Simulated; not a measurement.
**Molecular dynamics, with input and output: C₅H₆F₂ (part 1 of 2)**

- system: C₅H₆F₂
- method: RKS r2SCAN/6-31G*

The geometry comes from this level: PBE0-D4/def2-TZVP. Figures and captions count atoms from 1; the log counts them from 0 in places.

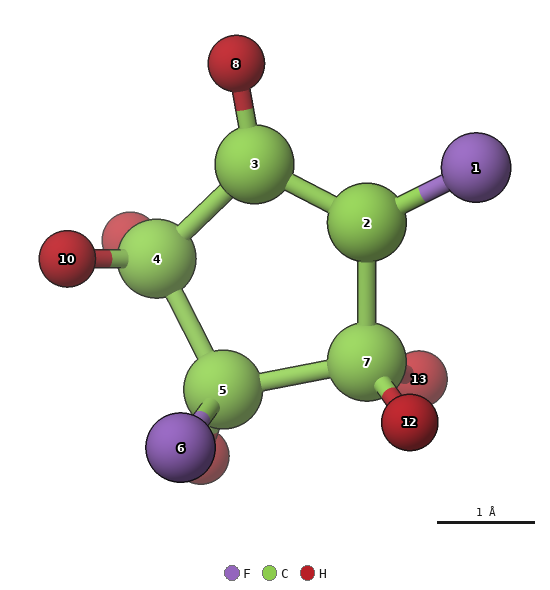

*The structure as given in the input (ball-and-stick view, seen at a tilt; atoms are numbered from 1 in the order of the input).*

Bond lengths as drawn: C–C 1.32 to 1.53 Å, C–F 1.33 to 1.39 Å and C–H 1.08 to 1.10 Å.

**Key numbers**

| quantity | value |
| --- | --- |
| outcome | finished |
| mean temperature over the second half | 1302 K |
| trajectory | 30 steps, 60 fs |
| ensemble | nvt_langevin |
| temperature in the input | 1500 K |
| time step | 2 fs |
| potential energy (last step) | −10708.0872 eV |
| SCF solution under orbital rotations (last step) | stable |
| largest force (length of the vector) (last step) | 6.951 eV/Å |
| dipole moment (last step) | 1.29 D |
| hardware | 4 threads of Arm Neoverse V2, 23 GiB of memory available, shared host |
| wall time | 72 s (CPU time 4.6 min) |
| peak memory | 0.19 GiB |

**Notes**

So short a trajectory is not equilibrated. The logged temperature at the start can lie below the typed one, since it is counted over all degrees of freedom.

**Input file**
```yaml
crystal:
  periodic: [false, false, false]
  atoms:
    - {symbol: F, position_ang: [-2.190887, 0.178875, -1.452939]}
    - {symbol: C, position_ang: [-1.084251, -0.019304, -0.740618]}
    - {symbol: C, position_ang: [-0.643233, -1.184951, -0.294832]}
    - {symbol: C, position_ang: [0.653580, -0.988343, 0.429451]}
    - {symbol: C, position_ang: [0.762936, 0.533869, 0.589908]}
    - {symbol: F, position_ang: [0.352361, 0.879241, 1.871565]}
    - {symbol: C, position_ang: [-0.212319, 1.143584, -0.415352]}
    - {symbol: H, position_ang: [-1.127000, -2.139005, -0.451531]}
    - {symbol: H, position_ang: [1.501168, -1.385389, -0.141067]}
    - {symbol: H, position_ang: [0.683214, -1.458808, 1.415720]}
    - {symbol: H, position_ang: [1.783317, 0.906454, 0.481184]}
    - {symbol: H, position_ang: [-0.756262, 1.979005, 0.032025]}
    - {symbol: H, position_ang: [0.297876, 1.519872, -1.308716]}
basis:
  gaussian: {orbitals: "6-31G*"}
hamiltonian: {xc: {name: r2SCAN}}
md: {timestep: 2 fs, n_steps: 30, ensemble: nvt_langevin, temperature: 1500, initial_velocities: maxwell_boltzmann, friction: 0.01, seed: 395}
```

Launch command:
```bash
dft run in.yaml --threads 4 --pin off --events-out ev --progress --plain --max-ram 11315MiB
```

**What the program printed**
```
Functional definition: r2SCAN
  name "r2SCAN"
  cite "Furness, Kaplan, Ning, Perdew & Sun, J. Phys. Chem. Lett. 11, 8208 (2020) doi:10.1021/acs.jpclett.0c02405"
  cite "Furness, Kaplan, Ning, Perdew & Sun, J. Phys. Chem. Lett. 11, 9248 (2020) doi:10.1021/acs.jpclett.0c03077"
  parent r2scan
  parameter k0 = 0.174
  parameter k1 = 0.065
  parameter a1 = 4.9479
  exchange = r2scan_x(k0 = k0, k1 = k1, a1 = a1)
  correlation = r2scan_c
1339 factors; their error is unknown
mean field evaluation 1: about -10703.7524 eV, gradient 5.3e1 eV
mean field evaluation 2: about -10698.9114 eV, gradient 6.8e1 eV
mean field evaluation 4: about -10710.1658 eV, gradient 4.6e0 eV
mean field evaluation 8: about -10710.0966 eV, gradient 5.9e-1 eV
mean field evaluation 16: about -10710.0972 eV, gradient 3.0e-4 eV
mean field -10710.09724362 eV, -393.5888141384 hartree, gradient 7.3e-5 eV, S^2 0.000000; 0 other end points of the search recorded, 0 dependent functions left out
the calculation of the forces begins
reference -10710.09724997 eV, -393.5888143719 hartree; 27, 27 occupied and 90, 90 virtual orbitals, 1339 factors
md step     0: t =     0.00 fs  T =  1384.6 K  F+E_penalty+E_count = -10710.09724362 eV  E_kin = 2.326680 eV  (29 SCF iters)
these checks for a lower state are left out or cut short: starts, cluster_reference, orbital_swaps, neighbouring_geometries, increment
1339 factors; their error is unknown
mean field -10709.50054770 eV, -393.5668859677 hartree, gradient 2.2e-5 eV, S^2 0.000000; 0 other end points of the search recorded, 0 dependent functions left out
the calculation of the forces begins
reference -10709.50055410 eV, -393.5668862029 hartree; 27, 27 occupied and 90, 90 virtual orbitals, 1339 factors
md step     1: t =     2.00 fs  T =  1078.0 K  F+E_penalty+E_count = -10709.50054770 eV  E_kin = 1.811441 eV  (30 SCF iters)
[... from here on the SCF iterations and repeated set-up lines of each step are left out, up to the last step ...]
md step     2: t =     4.00 fs  T =   744.5 K  F+E_penalty+E_count = -10708.96068124 eV  E_kin = 1.251060 eV  (31 SCF iters)
md step     3: t =     6.00 fs  T =   650.5 K  F+E_penalty+E_count = -10708.60805826 eV  E_kin = 1.093017 eV  (30 SCF iters)
md step     4: t =     8.00 fs  T =   688.9 K  F+E_penalty+E_count = -10708.41723681 eV  E_kin = 1.157662 eV  (30 SCF iters)
md step     5: t =    10.00 fs  T =  1001.3 K  F+E_penalty+E_count = -10708.81798331 eV  E_kin = 1.682534 eV  (30 SCF iters)
md step     6: t =    12.00 fs  T =  1062.7 K  F+E_penalty+E_count = -10708.68274179 eV  E_kin = 1.785767 eV  (30 SCF iters)
md step     7: t =    14.00 fs  T =   896.6 K  F+E_penalty+E_count = -10708.22899926 eV  E_kin = 1.506600 eV  (31 SCF iters)
md step     8: t =    16.00 fs  T =   796.5 K  F+E_penalty+E_count = -10708.03030263 eV  E_kin = 1.338403 eV  (33 SCF iters)
md step     9: t =    18.00 fs  T =   905.9 K  F+E_penalty+E_count = -10708.07202048 eV  E_kin = 1.522295 eV  (32 SCF iters)
md step    10: t =    20.00 fs  T =   905.2 K  F+E_penalty+E_count = -10708.04517055 eV  E_kin = 1.521034 eV  (34 SCF iters)
md step    11: t =    22.00 fs  T =  1304.3 K  F+E_penalty+E_count = -10708.61996198 eV  E_kin = 2.191665 eV  (30 SCF iters)
md step    12: t =    24.00 fs  T =  1304.2 K  F+E_penalty+E_count = -10708.34003972 eV  E_kin = 2.191565 eV  (31 SCF iters)
md step    13: t =    26.00 fs  T =  1224.1 K  F+E_penalty+E_count = -10708.15789091 eV  E_kin = 2.056928 eV  (30 SCF iters)
md step    14: t =    28.00 fs  T =  1283.8 K  F+E_penalty+E_count = -10708.13707264 eV  E_kin = 2.157343 eV  (31 SCF iters)
md step    15: t =    30.00 fs  T =  1090.7 K  F+E_penalty+E_count = -10707.46044692 eV  E_kin = 1.832801 eV  (30 SCF iters)
md step    16: t =    32.00 fs  T =  1193.2 K  F+E_penalty+E_count = -10707.92539533 eV  E_kin = 2.005078 eV  (30 SCF iters)
md step    17: t =    34.00 fs  T =  1182.5 K  F+E_penalty+E_count = -10707.87223114 eV  E_kin = 1.987061 eV  (31 SCF iters)
md step    18: t =    36.00 fs  T =  1252.8 K  F+E_penalty+E_count = -10707.82461988 eV  E_kin = 2.105245 eV  (51 SCF iters)
md step    19: t =    38.00 fs  T =  1457.2 K  F+E_penalty+E_count = -10708.29927814 eV  E_kin = 2.448625 eV  (31 SCF iters)
md step    20: t =    40.00 fs  T =  1329.3 K  F+E_penalty+E_count = -10708.21730558 eV  E_kin = 2.233711 eV  (31 SCF iters)
md step    21: t =    42.00 fs  T =  1200.8 K  F+E_penalty+E_count = -10707.76564272 eV  E_kin = 2.017834 eV  (30 SCF iters)
md step    22: t =    44.00 fs  T =  1203.5 K  F+E_penalty+E_count = -10707.96535377 eV  E_kin = 2.022402 eV  (31 SCF iters)
md step    23: t =    46.00 fs  T =  1225.2 K  F+E_penalty+E_count = -10707.93290898 eV  E_kin = 2.058748 eV  (31 SCF iters)
md step    24: t =    48.00 fs  T =  1554.5 K  F+E_penalty+E_count = -10708.49510165 eV  E_kin = 2.612081 eV  (30 SCF iters)
md step    25: t =    50.00 fs  T =  1711.7 K  F+E_penalty+E_count = -10708.53249058 eV  E_kin = 2.876282 eV  (31 SCF iters)
md step    26: t =    52.00 fs  T =  1495.7 K  F+E_penalty+E_count = -10708.11706687 eV  E_kin = 2.513323 eV  (32 SCF iters)
md step    27: t =    54.00 fs  T =  1365.8 K  F+E_penalty+E_count = -10707.97422016 eV  E_kin = 2.295042 eV  (31 SCF iters)
md step    28: t =    56.00 fs  T =  1072.5 K  F+E_penalty+E_count = -10707.43353193 eV  E_kin = 1.802173 eV  (31 SCF iters)
md step    29: t =    58.00 fs  T =  1223.1 K  F+E_penalty+E_count = -10707.80054347 eV  E_kin = 2.055272 eV  (33 SCF iters)
these checks for a lower state are left out or cut short: starts, cluster_reference, orbital_swaps, neighbouring_geometries, increment
1339 factors; their error is unknown
mean field evaluation 256: about -10708.0872 eV, gradient 1.1e-5 eV
mean field -10708.08719418 eV, -393.5149461838 hartree, gradient 1.1e-5 eV, S^2 0.000000; 0 other end points of the search recorded, 0 dependent functions left out
the calculation of the forces begins
reference -10708.08720043 eV, -393.5149464138 hartree; 27, 27 occupied and 90, 90 virtual orbitals, 1339 factors
1339 factors; their error is unknown
mean field -10708.08719418 eV, -393.5149461838 hartree, gradient 9.8e-6 eV, S^2 0.000000; 1 other end points of the search recorded, 0 dependent functions left out
the calculation of the forces begins
reference -10708.08720043 eV, -393.5149464138 hartree; 27, 27 occupied and 90, 90 virtual orbitals, 1339 factors
md step    30: t =    60.00 fs  T =  1273.6 K  F+E_penalty+E_count = -10708.08719418 eV  E_kin = 2.140173 eV  (52 SCF iters)
```

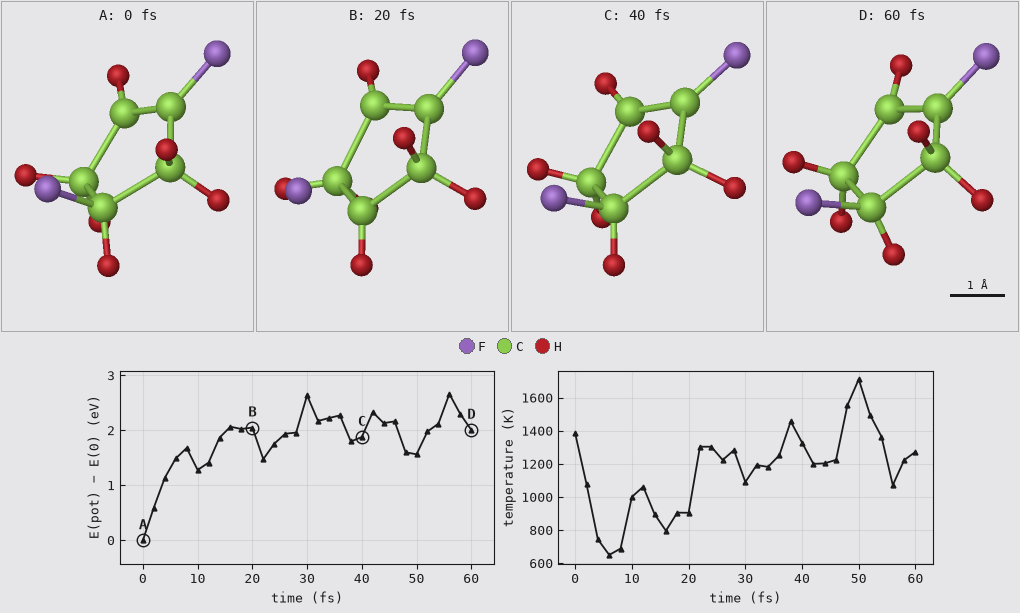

*Frames of the molecular dynamics (ball-and-stick, seen at a tilt) above the curves, on which the letters mark them.*

The trajectory kept here has 31 frames over 60 fs. The temperature starts at 1385 K, ranges from 650 to 1712 K and averages 1302 K over the second half. The potential energy ends 2.010 eV above its first value. After an unweighted best fit of the last frame on the first, the root-mean-square displacement is 0.30 Å, and H11 has moved furthest (0.51 Å).

```
Total energy: -10708.08720043 eV, -393.5149464138 hartree
Atom 0 at    -2.223543     0.371557    -1.616397 Å, force    -0.582044    -0.305440    -0.342856 eV/Å
Atom 1 at    -1.213278     0.097657    -0.775571 Å, force    -1.361240    -3.915029     1.252498 eV/Å
Atom 2 at    -1.152095    -1.132333    -0.008079 Å, force     1.525336     6.072324    -3.018667 eV/Å
Atom 3 at     0.132190    -0.905483     0.827437 Å, force     0.670116     0.260878    -2.814986 eV/Å
Atom 4 at     0.687483     0.647359     0.455685 Å, force    -5.355380    -2.401426     1.457285 eV/Å
Atom 5 at     0.646561     1.300993     1.704974 Å, force     0.795286     0.048435    -1.569298 eV/Å
Atom 6 at    -0.292435     1.207708    -0.647128 Å, force     3.463890     0.353807     1.160356 eV/Å
Atom 7 at    -1.980077    -1.786786    -0.258478 Å, force     0.426214    -0.798485     0.795828 eV/Å
Atom 8 at     0.982015    -1.650347     0.757987 Å, force    -0.985533     0.533170    -0.066537 eV/Å
Atom 9 at    -0.094810    -0.702502     1.801787 Å, force    -0.680707    -0.227895     3.196003 eV/Å
Atom 10 at     1.549629     0.449634    -0.026073 Å, force     4.189844     0.336895    -0.479874 eV/Å
Atom 11 at    -0.770049     2.108725    -0.216402 Å, force     0.114601    -0.001844    -0.736787 eV/Å
Atom 12 at     0.463157     1.405892    -1.540910 Å, force    -2.220382     0.044611     1.167036 eV/Å
Dipole moment:     0.229337    -0.067072    -0.123065 e Å
```

**Trajectory as extended XYZ (Å, eV, eV/Å), 31 frames, from step=0 to step=30**
```
13
Properties=species:S:1:pos:R:3:forces:R:3 step=0 time_fs=0.0 energy=-10710.09724 temperature=1384.6
F    -2.1909    0.1789   -1.4529   -0.4411   0.1004  -0.2867
C    -1.0843   -0.0193   -0.7406   -0.0058   0.3118  -0.0164
C    -0.6432   -1.1850   -0.2948    0.0978  -0.5072   0.1554
C     0.6536   -0.9883    0.4295    0.0365  -0.1462  -0.0099
C     0.7629    0.5339    0.5899    0.2082   0.1071   0.0189
F     0.3524    0.8792    1.8716   -0.1780   0.0537   0.3165
C    -0.2123    1.1436   -0.4154   -0.0062   0.1034  -0.0794
H    -1.1270   -2.1390   -0.4515   -0.0626  -0.1443  -0.0181
H     1.5012   -1.3854   -0.1411    0.1411  -0.0778  -0.0944
H     0.6832   -1.4588    1.4157    0.0277  -0.0539   0.1584
H     1.7833    0.9065    0.4812    0.1703   0.0456  -0.0640
H    -0.7563    1.9790    0.0320   -0.0568   0.1344   0.0660
H     0.2979    1.5199   -1.3087    0.0691   0.0730  -0.1462
13
Properties=species:S:1:pos:R:3:forces:R:3 step=1 time_fs=2.0 energy=-10709.50055 temperature=1078.0
F    -2.1897    0.1646   -1.4631   -0.1023  -0.2307   0.0138
C    -1.0756   -0.0352   -0.7389   -0.4939   2.1857  -0.1420
C    -0.6471   -1.1928   -0.2574    0.0914   1.9760  -0.5326
C     0.6274   -1.0039    0.3912    2.4136  -0.5786   3.0852
C     0.7591    0.5358    0.6210    2.0011   0.2173  -3.0290
F     0.3671    0.8797    1.8654   -0.1756   0.2039   1.0479
C    -0.2183    1.1893   -0.4237    0.0655  -1.6187   1.9295
H    -1.1581   -2.0646   -0.3907   -1.2412  -2.5823  -0.3639
H     1.5206   -1.4240   -0.1618   -0.7667   0.3643   0.2990
H     0.6933   -1.4736    1.4648   -0.1204   0.5530  -1.7225
H     1.8486    0.8950    0.3932   -1.6025  -0.4950   0.8394
H    -0.6026    2.0747    0.0787   -1.1059  -0.1474   0.2317
H     0.2568    1.6203   -1.2561    1.0368   0.1526  -1.6563
13
Properties=species:S:1:pos:R:3:forces:R:3 step=2 time_fs=4.0 energy=-10708.96068 temperature=744.5
F    -2.1890    0.1499   -1.4731    0.2114  -0.4279   0.2805
C    -1.0689   -0.0464   -0.7362   -0.9734   3.3011  -0.2373
C    -0.6494   -1.1957   -0.2200   -2.4688   0.1806  -1.7996
C     0.6103   -1.0209    0.3660    3.8284   0.0594   4.5775
C     0.7649    0.5426    0.6413    1.8542  -0.5168  -5.1728
F     0.3825    0.8815    1.8584   -0.2414   0.3888   1.9309
C    -0.2244    1.2290   -0.4234    0.6966  -1.0335   2.0312
H    -1.2268   -2.0904   -0.3483    0.0047  -0.6133  -0.0717
H     1.5022   -1.4520   -0.1761   -0.7489   0.4089   0.1963
H     0.6957   -1.4646    1.4545   -0.1337   0.3878  -1.7581
H     1.8459    0.8499    0.3437   -1.3483  -0.2048   1.2409
H    -0.4977    2.1823    0.1216   -1.3855  -1.3287  -0.1742
H     0.2427    1.7211   -1.2594    0.7045  -0.6015  -1.0436
13
Properties=species:S:1:pos:R:3:forces:R:3 step=3 time_fs=6.0 energy=-10708.60806 temperature=650.5
F    -2.1913    0.1325   -1.4831    0.4191  -0.4022   0.4383
C    -1.0666   -0.0495   -0.7366   -1.2987   3.3261  -0.0688
C    -0.6632   -1.1980   -0.1853   -4.2103  -1.3479  -2.6389
C     0.6048   -1.0399    0.3576    3.0838   1.4124   4.2071
C     0.7733    0.5536    0.6428   -0.1974  -1.6207  -5.4622
F     0.3953    0.8850    1.8510   -0.2590   0.4945   2.4694
C    -0.2311    1.2685   -0.4136    1.4031  -1.0122   1.0290
H    -1.2897   -2.1637   -0.3034    1.2902   1.5804   0.1163
H     1.4535   -1.4692   -0.1749    0.1798   0.0295  -0.4444
H     0.6753   -1.4515    1.3863    0.1261  -0.2141  -0.1688
H     1.7854    0.7861    0.3433    0.8092   0.6219   0.8296
H    -0.4598    2.2404    0.1494   -1.4908  -1.6746  -0.3304
H     0.2392    1.7774   -1.2910    0.1450  -1.1930   0.0239
13
Properties=species:S:1:pos:R:3:forces:R:3 step=4 time_fs=8.0 energy=-10708.41724 temperature=688.9
F    -2.1943    0.1153   -1.4936    0.5112  -0.1933   0.4593
C    -1.0665   -0.0433   -0.7411   -1.4588   2.6475   0.3214
C    -0.6959   -1.2004   -0.1560   -3.1907  -0.8633  -2.5757
C     0.6078   -1.0578    0.3667    1.1090   2.9516   1.2660
C     0.7747    0.5593    0.6256   -2.5056  -2.2000  -4.0434
F     0.4053    0.8909    1.8465   -0.2436   0.3877   2.2617
C    -0.2353    1.3088   -0.3973    1.8898  -2.8452  -0.6871
H    -1.2953   -2.1967   -0.2527    1.1708   1.9532  -0.0061
H     1.4082   -1.4879   -0.1991    0.7370  -0.1958  -0.7415
H     0.6509   -1.4508    1.3177    0.5291  -1.2187   2.6424
H     1.7478    0.7370    0.3832    3.2486   1.2717   0.0114
H    -0.4876    2.2153    0.1535   -1.6787  -0.4244   0.3594
H     0.2267    1.8020   -1.3194   -0.1181  -1.2711   0.7321
13
Properties=species:S:1:pos:R:3:forces:R:3 step=5 time_fs=10.0 energy=-10708.81798 temperature=1001.3
F    -2.1985    0.0943   -1.5039    0.5467   0.1638   0.3884
C    -1.0677   -0.0286   -0.7469   -1.5915   1.3936   0.7697
C    -0.7416   -1.2036   -0.1342   -0.0854   1.8714  -1.8654
C     0.6150   -1.0642    0.3849   -0.1127   2.2473   0.3115
C     0.7628    0.5564    0.5935    0.7662  -1.4001  -2.4167
F     0.4150    0.8994    1.8466   -0.2664   0.1180   1.3701
C    -0.2339    1.3427   -0.3825    2.1469  -5.3385  -2.3655
H    -1.2408   -2.1618   -0.1919   -0.3462   0.0855  -0.3701
H     1.3837   -1.5130   -0.2637    0.0508   0.2495   0.0778
H     0.6453   -1.5036    1.3404    0.6988  -0.6446   1.6730
H     1.8261    0.7206    0.4271    0.2933   0.8045   0.0939
H    -0.5592    2.1602    0.1608   -1.9688   1.3395   1.3467
H     0.2102    1.7938   -1.3316   -0.1316  -0.8899   0.9867
13
Properties=species:S:1:pos:R:3:forces:R:3 step=6 time_fs=12.0 energy=-10708.68274 temperature=1062.7
F    -2.2064    0.0691   -1.5128    0.5628   0.5839   0.2694
C    -1.0721   -0.0095   -0.7529   -1.7099   0.0247   1.0978
C    -0.7879   -1.1977   -0.1173    2.7748   4.8998  -1.1209
C     0.6190   -1.0573    0.4060   -0.8181   0.4038   1.0245
C     0.7551    0.5486    0.5510    3.3272  -0.4483   0.3566
F     0.4233    0.9088    1.8521   -0.2081  -0.2233   0.1365
C    -0.2265    1.3658   -0.3738    0.5672  -4.8713  -1.1429
H    -1.1923   -2.1314   -0.1341   -1.8338  -2.3575  -0.6138
H     1.3484   -1.5202   -0.3286   -0.4219   0.5919   0.8760
H     0.6740   -1.5980    1.4187    0.5537   1.0354  -1.1414
H     1.9204    0.7337    0.4775   -2.1305   0.3345  -0.3070
H    -0.6766    2.1431    0.2251   -0.7143   0.0363   0.0710
H     0.2036    1.7510   -1.3178    0.0509  -0.0100   0.4944
13
Properties=species:S:1:pos:R:3:forces:R:3 step=7 time_fs=14.0 energy=-10708.22900 temperature=896.6
F    -2.2147    0.0440   -1.5218    0.5678   0.9726   0.1318
C    -1.0783    0.0120   -0.7582   -1.8063  -0.7544   1.1029
C    -0.8262   -1.1724   -0.1061    2.4958   1.6412  -0.4200
C     0.6136   -1.0477    0.4299   -1.2049  -0.4602   0.6611
C     0.7587    0.5402    0.5098    3.7875   0.3022   2.7300
F     0.4282    0.9188    1.8595   -0.1027  -0.4803  -0.7549
C    -0.2160    1.3817   -0.3693   -1.8430  -4.4584   1.2026
H    -1.2174   -2.1988   -0.1035   -0.6543   0.8022  -0.6175
H     1.2841   -1.5197   -0.3635   -0.3259   0.6208   1.1449
H     0.7232   -1.6549    1.4676    0.2080   1.8561  -2.1365
H     1.9497    0.7629    0.5152   -2.6391   0.0249  -0.7882
H    -0.8096    2.1109    0.3144    1.0549  -1.1220  -1.5449
H     0.1982    1.7058   -1.2914    0.4622   1.0555  -0.7111
13
Properties=species:S:1:pos:R:3:forces:R:3 step=8 time_fs=16.0 energy=-10708.03030 temperature=796.5
F    -2.2223    0.0231   -1.5300    0.4834   1.3132  -0.0437
C    -1.0896    0.0333   -0.7598   -1.7302  -1.1702   1.0276
C    -0.8617   -1.1416   -0.1000    2.4353  -0.5781   0.2995
C     0.6002   -1.0395    0.4571   -1.5098  -0.2164  -0.5872
C     0.7738    0.5355    0.4781    2.2726   0.5105   3.9930
F     0.4343    0.9290    1.8657    0.0168  -0.5732  -1.1229
C    -0.2087    1.3900   -0.3611   -2.4296  -4.5900   0.6524
H    -1.2684   -2.2408   -0.0973    0.0371   2.6474  -0.5903
H     1.2123   -1.5190   -0.3639   -0.0143   0.4854   0.9662
H     0.7669   -1.6398    1.4484   -0.0553   1.6592  -1.5170
H     1.8896    0.7908    0.5203   -1.3936   0.0185  -1.0061
H    -0.8943    2.0391    0.3453    1.7628  -0.7800  -1.8327
H     0.2082    1.6785   -1.3085    0.1248   1.2738  -0.2387
```
